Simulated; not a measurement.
# The band structure of MoSe₂, by element

A single layer of MoSe₂ with a hexagonal cell, 3.3 Å from its lowest to its highest nuclei; a = 3.268 Å in the plane. Computed with PBEsol and spin–orbit coupling (a plane-wave cutoff of 420 eV and 12 × 12 × 1 k-points). The size of the dots shows how much of each state lies on each element, as shares of the weight projected on atoms.

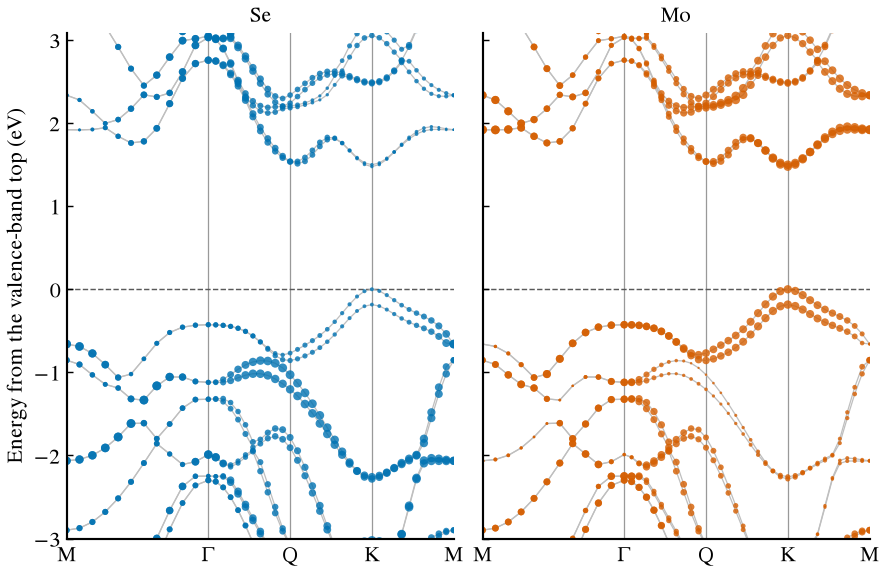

At the valence-band top, at K, 82 % of the weight lies on Mo and 18 % on Se. At the conduction-band bottom, at K, 87 % of the weight lies on Mo and 13 % on Se. Both band edges lie at K on this path. The smallest gap on the path, 1.48 eV, is a vertical one to within 0.01 eV. PBEsol as a rule gives too small a gap, so the measured one is probably larger.

Cost of the run (SCF, fields at the nuclei and bands, PBEsol, spin-orbit, MoSe2, 3 atoms, k-mesh 12×12×1, cutoff 420 eV): 39 s of wall time on 4 threads of Arm Neoverse V2, shared host.
